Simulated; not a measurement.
**Geometry relaxation, with input and output: EuCuSF (part 1 of 3)**

EuCuSF (P4/nmm, 8 atoms in the cell), computed with DFT PBE+U, scalar-relativistic, plane waves, PAW, Ueff = 3 eV on Eu f; Ueff = 7 eV on Cu d, spin-polarised.

The structure derives from an entry of the Crystallography Open Database. Figures and captions count atoms from 1; the log counts them from 0 in places.

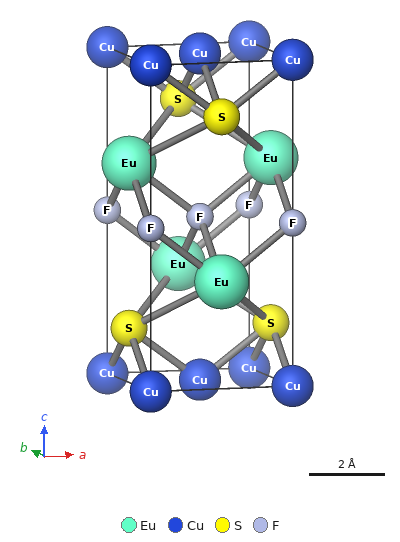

Figure 1. The starting structure (ball-and-stick view of the cell of the calculation, seen slightly off an axis). An atom can appear more than once, as a periodic image.

**Input**
```yaml
crystal:
  lattice:
    - [3.9654155496, 0.0, 0.0]
    - [0.0, 3.9654155496, 0.0]
    - [0.0, 0.0, 8.7918241894]
  atoms:
    - { symbol: Eu, position: [0.5, 0.0, 0.3279140596], spin: 7.4 }
    - { symbol: Eu, position: [0.0, 0.5, 0.6720859404], spin: 7.4 }
    - { symbol: Cu, position: [0.5, 0.5, 0.0] }
    - { symbol: Cu, position: [0.0, 0.0, 0.0] }
    - { symbol: S, position: [0.5, 0.0, 0.8336651271] }
    - { symbol: S, position: [0.0, 0.5, 0.1663348729] }
    - { symbol: F, position: [0.5, 0.5, 0.5] }
    - { symbol: F, position: [0.0, 0.0, 0.5] }
basis:
  ecutwfc: 420
kpoints:
  mp_grid: { grid: [6, 6, 4] }
hamiltonian:
  xc: pbe
  hubbard:
    sites:
      - { species: Eu, l: f, u_eff: 3.0 }
      - { species: Cu, l: d, u_eff: 7.0 }
scf:
  occupations: { method: gaussian, width: 0.02 }
  lower_state_search: "off"
output:
  forces: true
  stress: true
  eigenvalues: true
  populations: true
  hubbard: { sites: [{ species: Eu, l: f }] }
  write_density: true
  write_potential: true
  elf: true
  volumetric_format: npy
magnetization:
  spin_polarized: true
relax:
  adjacent_minimum: "off"
  f_tol: 0.005
  max_steps: 80
  cell: { stress_tol: 0.05 }
```

Machine: 8 threads of AMD EPYC (Zen 3), 32 GiB of memory available, shared host.

Run as:
```bash
dft run input.yaml --threads 8 --pin off --max-ram 14336MiB --backend cpu --events-out ev --progress --plain --runs-dir out
```

**Output**
```
Eu: projections on atomic orbitals take those of the free atom [Kr 4d10] 4f7 5s2 5p6 5d0 6s2, of charge +0.00 (hamiltonian.pseudopotentials.projection_atoms); the dataset's partial waves leave at most 1.0e-3 of an orbital's norm unspanned inside its sphere
Cu: projections on atomic orbitals take those of the free atom [Ne] 3s2 3p6 3d10 4s1, of charge +0.00 (hamiltonian.pseudopotentials.projection_atoms); the dataset's partial waves leave at most 2.0e-6 of an orbital's norm unspanned inside its sphere
S: projections on atomic orbitals take those of the free atom [Ne] 3s2 3p4, of charge +0.00 (hamiltonian.pseudopotentials.projection_atoms); the dataset's partial waves leave at most 1.6e-7 of an orbital's norm unspanned inside its sphere
F: projections on atomic orbitals take those of the free atom [He] 2s2 2p5, of charge +0.00 (hamiltonian.pseudopotentials.projection_atoms); the dataset's partial waves leave at most 1.6e-8 of an orbital's norm unspanned inside its sphere
Engine: dft, x86_64-unknown-linux-gnu
Pseudopotentials: kind: paw
Pseudopotential: Eu, paw, valence charge 17, recommended cutoff 420 eV (normal), Eu.paw
Pseudopotential: Cu, paw, valence charge 19, recommended cutoff 420 eV (normal), Cu.paw
Pseudopotential: S, paw, valence charge 6, recommended cutoff 420 eV (normal), S.paw
Pseudopotential: F, paw, valence charge 7, recommended cutoff 420 eV (normal), F.paw
Functional definition: PBE
  parameter kappa = 0.804
  parameter beta = 0.06672455060314922
  exchange = pbe_x(kappa = kappa, mu = beta*pi^2/3)
  correlation = pbe_c(beta = beta)
Crystal: 8 atoms, lattice volume = 138.247 Å³
Basis set: ecut = 420 eV, 2693 PW (Γ), exchange–correlation on 54×54×120 points (8 copies of the dense FFT grid, shifted against one another)
Bands: 68, of which v1, the nominal top of the filled ones, is band 49 counted from 1 (48 counted from 0)
Symmetry: 16 space group operations
Space group: P4/nmm (ITA 129), of the structure as read, at distance tolerance 5.2e-5 Å
Magnetic group: BNS 129.411 (UNI 1071), of the structure as read, at distance tolerance 5.2e-5 Å
k-points: 30 of 144
Non-local potential: Eu, projectors of the file, l = 0: 3, l = 1: 2, l = 2: 2, l = 3: 3
Non-local potential: Cu, projectors of the file, l = 0: 3, l = 1: 2, l = 2: 3, l = 3: 1
Non-local potential: S, projectors of the file, l = 0: 2, l = 1: 2, l = 2: 2
Non-local potential: F, projectors of the file, l = 0: 2, l = 1: 2, l = 2: 1
PAW form: soft (Blöchl's): semilocal exchange-correlation on the pseudo side does not see the compensation charge
PAW one-centre angular grid: Eu, 590 points (default); XC on 64 Gauss nodes
PAW one-centre angular grid: Cu, 590 points (default); XC on 64 Gauss nodes
PAW one-centre angular grid: S, 110 points (default); XC on 64 Gauss nodes
PAW one-centre angular grid: F, 110 points (default); XC on 64 Gauss nodes
Initial density: superposition of atomic densities (chi_scale 0.1, normalization cell, long waves kept whole (reshape's long-wave potential 6.17 eV rms))
Starting moments: Σ|m| = 14.8 μB on 2 of 8 sites
Initial wavefunctions: pseudopotential atomic-orbital guess
Functional: x = pbe(κ = 0.804, μ = 0.2195149727645171), c = pbe(β = 0.06672455060314922)
SCF iter   1: F=—  HF=-34343.452680 eV  |F-HF|=—  |Δ(HF+E_count)|=         —  Δρ=3.39e-1 (↑3.39e-1 ↓3.37e-1)  dr2=1.97e3  dr2_m=3.94e1  M=13.665 μB ∫|m|=13.714 μB  β_m=1.00  ethr=3.10e-3  ⟨swp⟩=11.1  Hψ=22320  notcnv=0  defer=6
preconditioner: auto → Kerker (q_TF=auto, 2.576 Å⁻¹)  [metal: Δε(μ)=0.011 eV  Ē_g=15.927 eV  σ=0.020 eV  W_gap=0.30  n_scr=38 (ndim 8)  ℏωp=27.9 eV  f_vac=0.000  D(μ)=6.53/eV (n_scr^D=56)]
spin=Collinear: Kerker preconditioning applied to the charge; magnetization (m = ρ↑ − ρ↓) channel mixes plain (no charge-response kernel on spin).
SCF iter   2: F=—  HF=-34236.797662 eV  |F-HF|=—  |Δ(HF+E_count)|=    1.07e2  Δρ=3.71e-1 (↑3.71e-1 ↓1.14e-1)  dr2=6.13e2  dr2_m=3.56e1  M=6.781 μB ∫|m|=7.060 μB  β_m=0.30  ethr=3.10e-3  ⟨swp⟩=5.0  Hψ=14365  notcnv=0  defer=461
SCF iter   3: F=—  HF=-34267.046212 eV  |F-HF|=—  |Δ(HF+E_count)|=    3.02e1  Δρ=7.14e-1 (↑3.15e-1 ↓7.14e-1)  dr2=1.56e3  dr2_m=6.83e1  M=2.000 μB ∫|m|=2.652 μB  β_m=0.30  ethr=3.10e-3  ⟨swp⟩=5.9  Hψ=13349  notcnv=0  defer=418
SCF iter   4: F=—  HF=-34225.056004 eV  |F-HF|=—  |Δ(HF+E_count)|=    4.20e1  Δρ=1.86e-1 (↑1.49e-1 ↓1.86e-1)  dr2=9.67e1  dr2_m=2.63e1  M=12.500 μB ∫|m|=12.524 μB  β_m=1.00  ethr=3.10e-3  ⟨swp⟩=6.0  Hψ=12282  notcnv=0  defer=422
SCF iter   5: F=—  HF=-34210.768703 eV  |F-HF|=—  |Δ(HF+E_count)|=    1.43e1  Δρ=2.40e-1 (↑2.40e-1 ↓9.72e-2)  dr2=1.96e2  dr2_m=9.42e0  M=9.468 μB ∫|m|=9.772 μB  β_m=0.30  ethr=3.10e-3  ⟨swp⟩=9.3  Hψ=18320  notcnv=0  defer=472
SCF iter   6: F=—  HF=-34205.846338 eV  |F-HF|=—  |Δ(HF+E_count)|=    4.92e0  Δρ=1.05e-1 (↑1.05e-1 ↓6.83e-2)  dr2=6.25e0  dr2_m=8.36e0  M=14.000 μB ∫|m|=14.140 μB  β_m=1.00  ethr=3.10e-3  ⟨swp⟩=7.9  Hψ=15440  notcnv=0  defer=487
SCF iter   7: F=—  HF=-34204.447791 eV  |F-HF|=—  |Δ(HF+E_count)|=    1.40e0  Δρ=4.53e-2 (↑4.53e-2 ↓2.89e-2)  dr2=4.73e0  dr2_m=4.05e-1  M=14.000 μB ∫|m|=14.240 μB  β_m=1.00  ethr=3.10e-3  ⟨swp⟩=6.9  Hψ=11227  notcnv=0  defer=429
SCF iter   8: F=—  HF=-34208.827214 eV  |F-HF|=—  |Δ(HF+E_count)|=    4.38e0  Δρ=2.54e-2 (↑2.54e-2 ↓1.12e-2)  dr2=2.03e0  dr2_m=1.22e-1  M=14.000 μB ∫|m|=14.216 μB  β_m=0.30  ethr=3.10e-3  ⟨swp⟩=5.2  Hψ=9621  notcnv=0  defer=439
Mixer restart at iter 8: flushing history
spin-set hold released at iteration 8 (site moments contracting): the magnetisation degrees of freedom join the quasi-Newton model from the next iteration; the mixer history was flushed
SCF iter   9: F=—  HF=-34211.078611 eV  |F-HF|=—  |Δ(HF+E_count)|=    2.25e0  Δρ=9.73e-3 (↑9.73e-3 ↓7.74e-3)  dr2=8.04e-1  dr2_m=8.45e-3  M=14.000 μB ∫|m|=14.178 μB  β_m=0.51  ethr=2.07e-3  ⟨swp⟩=7.7  Hψ=13414  notcnv=0  defer=544
SCF iter  10: F=—  HF=-34213.417698 eV  |F-HF|=—  |Δ(HF+E_count)|=    2.34e0  Δρ=5.16e-3 (↑4.15e-3 ↓5.16e-3)  dr2=3.21e-1  dr2_m=7.44e-3  M=14.000 μB ∫|m|=14.161 μB  β_m=0.56  ethr=8.20e-4  ⟨swp⟩=7.2  Hψ=12530  notcnv=0  defer=591
SCF iter  11: F=—  HF=-34213.531779 eV  |F-HF|=—  |Δ(HF+E_count)|=   1.14e-1  Δρ=4.04e-3 (↑4.04e-3 ↓2.64e-3)  dr2=1.95e-1  dr2_m=6.76e-3  M=14.000 μB ∫|m|=14.152 μB  β_m=0.78  ethr=3.27e-4  ⟨swp⟩=6.8  Hψ=9059  notcnv=0  defer=565
SCF iter  12: F=—  HF=-34213.510798 eV  |F-HF|=—  |Δ(HF+E_count)|=   2.10e-2  Δρ=2.44e-3 (↑2.44e-3 ↓1.57e-3)  dr2=7.60e-2  dr2_m=1.51e-3  M=14.000 μB ∫|m|=14.161 μB  β_m=0.82  ethr=1.99e-4  ⟨swp⟩=5.7  Hψ=7458  notcnv=0  defer=527
SCF iter  13: F=—  HF=-34213.505637 eV  |F-HF|=—  |Δ(HF+E_count)|=   5.16e-3  Δρ=2.66e-3 (↑2.66e-3 ↓2.66e-3)  dr2=4.96e-2  dr2_m=7.47e-5  M=14.000 μB ∫|m|=14.160 μB  β_m=0.73  ethr=7.75e-5  ⟨swp⟩=6.3  Hψ=8275  notcnv=0  defer=560
SCF iter  14: F=—  HF=-34213.498649 eV  |F-HF|=—  |Δ(HF+E_count)|=   6.99e-3  Δρ=1.73e-3 (↑1.73e-3 ↓1.50e-3)  dr2=2.50e-2  dr2_m=2.73e-4  M=14.000 μB ∫|m|=14.158 μB  β_m=0.64  ethr=5.06e-5  ⟨swp⟩=5.3  Hψ=9084  notcnv=0  defer=532
SCF iter  15: F=—  HF=-34213.492344 eV  |F-HF|=—  |Δ(HF+E_count)|=   6.30e-3  Δρ=4.79e-4 (↑4.36e-4 ↓4.79e-4)  dr2=2.24e-3  dr2_m=1.91e-5  M=14.000 μB ∫|m|=14.161 μB  β_m=0.66  ethr=2.55e-5  ⟨swp⟩=6.3  Hψ=8565  notcnv=0  defer=526
SCF iter  16: F=—  HF=-34213.491953 eV  |F-HF|=—  |Δ(HF+E_count)|=   3.92e-4  Δρ=3.25e-4 (↑3.25e-4 ↓2.99e-4)  dr2=8.40e-4  dr2_m=1.23e-6  M=14.000 μB ∫|m|=14.161 μB  β_m=0.83  ethr=2.28e-6  ⟨swp⟩=3.8  Hψ=7583  notcnv=0  defer=486
SCF iter  17: F=—  HF=-34213.491938 eV  |F-HF|=—  |Δ(HF+E_count)|=   1.48e-5  Δρ=1.09e-4 (↑1.09e-4 ↓1.08e-4)  dr2=2.07e-4  dr2_m=1.03e-7  M=14.000 μB ∫|m|=14.160 μB  β_m=0.88  ethr=8.57e-7  ⟨swp⟩=3.6  Hψ=6036  notcnv=0  defer=470
SCF iter  18: F=—  HF=-34213.491937 eV  |F-HF|=—  |Δ(HF+E_count)|=   3.30e-7  Δρ=7.44e-5 (↑7.44e-5 ↓5.15e-5)  dr2=1.84e-5  dr2_m=9.22e-7  M=14.000 μB ∫|m|=14.161 μB  β_m=0.94  ethr=2.12e-7  ⟨swp⟩=3.6  Hψ=6518  notcnv=0  defer=469
SCF iter  19: F=—  HF=-34213.491942 eV  |F-HF|=—  |Δ(HF+E_count)|=   4.69e-6  Δρ=3.25e-5 (↑3.25e-5 ↓1.91e-5)  dr2=2.09e-6  dr2_m=3.68e-7  M=14.000 μB ∫|m|=14.161 μB  β_m=0.97  ethr=1.88e-8  ⟨swp⟩=2.5  Hψ=6807  notcnv=0  defer=456
SCF iter  20: F=—  HF=-34213.491943 eV  |F-HF|=—  |Δ(HF+E_count)|=   9.23e-7  Δρ=6.31e-6 (↑6.31e-6 ↓5.81e-6)  dr2=2.57e-7  dr2_m=2.06e-9  M=14.000 μB ∫|m|=14.161 μB  β_m=0.99  ethr=2.14e-9  ⟨swp⟩=2.5  Hψ=6305  notcnv=0  defer=457
iter 21 did not close the SCF: its close was put off until two iterations running show no level that it waits for move by more than its bar (scf_convergence_deferred on its scf_iter line)
SCF iter  21: F=-34213.491943 eV  HF=-34213.491943 eV  |F-HF|=5.67e-9  |Δ(HF+E_count)|=   1.91e-7  Δρ=2.44e-6 (↑2.44e-6 ↓1.92e-6)  dr2=2.98e-8  dr2_m=5.83e-10  M=14.000 μB ∫|m|=14.161 μB  β_m=0.99  ethr=1.02e-10  ⟨swp⟩=21.1  Hψ=40747  notcnv=0
iter 22 did not close the SCF: its close was put off until two iterations running show no level that it waits for move by more than its bar (scf_convergence_deferred on its scf_iter line)
SCF iter  22: F=-34213.491943 eV  HF=-34213.491943 eV  |F-HF|=6.82e-9  |Δ(HF+E_count)|=   1.73e-8  Δρ=1.52e-6 (↑1.52e-6 ↓1.21e-6)  dr2=6.68e-9  dr2_m=1.63e-10  M=14.000 μB ∫|m|=14.161 μB  β_m=0.85  ethr=3.04e-11  ⟨swp⟩=6.6  Hψ=24049  notcnv=0
SCF iter  23: F=-34213.491943 eV  HF=-34213.491943 eV  |F-HF|=2.69e-10  |Δ(HF+E_count)|=   1.22e-9  Δρ=5.65e-7 (↑5.65e-7 ↓4.86e-7)  dr2=8.52e-10  dr2_m=8.11e-11  M=14.000 μB ∫|m|=14.161 μB  ethr=6.81e-12  ⟨swp⟩=6.1  Hψ=22809  notcnv=0
SCF 1 converged in 23 iterations: F = -34213.491943 eV  dr2 = 8.52e-10
  greatest PAW one-centre occupation: 1.000 electrons in one spin orbital (limit 2), on the Cu atom at site 3 (counted from 0), in its partial waves of l = 0
relax step   1: F+E_penalty+E_count = -34213.49194317 eV  Δ(F+E_penalty+E_count) = +0.000e0 eV  max|allowed force component| = 1.787e-2 eV/Å  Δτ_max = 0.0000 Å  P = -0.000 GPa  Ω = 138.247 Å³  (23 SCF iters, dr2 threshold 1.00e-7 eV, accepted)
Crystal: 8 atoms, lattice volume = 138.142 Å³
Initial density: handed on by an earlier stage of this run
Starting moments: Σ|m| = 14.8 μB on 2 of 8 sites; this step starts from the density that it was given
Initial wavefunctions: those handed on with the density
iter 1 solved again at ethr=1.77e-7 eV; its pass at ethr=3.10e-3 eV (dr2=1.73e-4 eV) is discarded
SCF iter   1: F=—  HF=-34213.491941 eV  |F-HF|=—  |Δ(HF+E_count)|=         —  Δρ=8.12e-4 (↑8.12e-4 ↓6.14e-4)  dr2=1.73e-4  dr2_m=6.28e-4  M=14.000 μB ∫|m|=14.161 μB  β_m=0.30  ethr=1.77e-7  ⟨swp⟩=3.1  Hψ=18336  notcnv=0  defer=1
preconditioner: auto → Resta (q_TF=auto, 2.577 Å⁻¹)  ε∞=5.6  [insulator: Δε(μ)=0.915 eV  Ē_g=12.991 eV  σ=0.020 eV  W_gap=1.00  n_scr=38 (ndim 8)  ℏωp=27.9 eV  f_vac=0.021  D(μ)=0.00/eV (n_scr^D=0)  ε∞_Penn≈5.6]
spin=Collinear: Resta preconditioning applied to the charge; magnetization (m = ρ↑ − ρ↓) channel mixes plain (no charge-response kernel on spin).
SCF iter   2: F=—  HF=-34213.492090 eV  |F-HF|=—  |Δ(HF+E_count)|=   1.49e-4  Δρ=5.66e-4 (↑5.66e-4 ↓4.47e-4)  dr2=5.54e-5  dr2_m=3.20e-4  M=14.000 μB ∫|m|=14.161 μB  β_m=0.62  ethr=1.77e-7  ⟨swp⟩=2.0  Hψ=4607  notcnv=0
SCF iter   3: F=—  HF=-34213.492274 eV  |F-HF|=—  |Δ(HF+E_count)|=   1.84e-4  Δρ=1.13e-4 (↑1.13e-4 ↓9.18e-5)  dr2=2.50e-5  dr2_m=5.38e-6  M=14.000 μB ∫|m|=14.161 μB  β_m=0.53  ethr=5.66e-8  ⟨swp⟩=2.0  Hψ=7302  notcnv=0
SCF iter   4: F=—  HF=-34213.492263 eV  |F-HF|=—  |Δ(HF+E_count)|=   1.12e-5  Δρ=3.20e-5 (↑2.88e-5 ↓3.20e-5)  dr2=2.33e-6  dr2_m=3.95e-7  M=14.000 μB ∫|m|=14.161 μB  β_m=0.56  ethr=2.55e-8  ⟨swp⟩=2.0  Hψ=7010  notcnv=0
SCF iter   5: F=—  HF=-34213.492263 eV  |F-HF|=—  |Δ(HF+E_count)|=   8.22e-8  Δρ=1.49e-5 (↑1.49e-5 ↓1.07e-5)  dr2=4.72e-7  dr2_m=6.52e-8  M=14.000 μB ∫|m|=14.161 μB  β_m=0.50  ethr=2.38e-9  ⟨swp⟩=2.0  Hψ=6579  notcnv=0
SCF iter   6: F=—  HF=-34213.492263 eV  |F-HF|=—  |Δ(HF+E_count)|=   1.10e-7  Δρ=3.94e-6 (↑3.94e-6 ↓3.08e-6)  dr2=9.15e-8  dr2_m=3.60e-9  M=14.000 μB ∫|m|=14.161 μB  β_m=0.70  ethr=4.82e-10  ⟨swp⟩=2.0  Hψ=6276  notcnv=0
SCF iter   7: F=-34213.492263 eV  HF=-34213.492263 eV  |F-HF|=1.12e-8  |Δ(HF+E_count)|=   6.58e-9  Δρ=1.87e-6 (↑1.87e-6 ↓1.78e-6)  dr2=2.72e-8  dr2_m=2.86e-10  M=14.000 μB ∫|m|=14.161 μB  ethr=3.03e-11  ⟨swp⟩=8.9  Hψ=23815  notcnv=0
SCF 2 converged in 7 iterations: F = -34213.492263 eV  dr2 = 2.72e-8
relax step   2: F+E_penalty+E_count = -34213.49226274 eV  Δ(F+E_penalty+E_count) = -3.196e-4 eV  max|allowed force component| = 9.171e-3 eV/Å  Δτ_max = 0.0017 Å  P = +0.032 GPa  Ω = 138.142 Å³  energy of the carried Pulay correction = +1.670e-4 eV  (7 SCF iters, dr2 threshold 2.97e-8 eV, accepted)
Crystal: 8 atoms, lattice volume = 138.302 Å³
iter 1 solved again at ethr=3.82e-7 eV; its pass at ethr=3.10e-3 eV (dr2=3.74e-4 eV) is discarded
```

The PBE+U cell relaxation behind this (8 atoms in its input) took 67 s (wall time) on 8 threads of AMD EPYC 7R43 (Zen 3). The machine was shared, and the program was a development build.
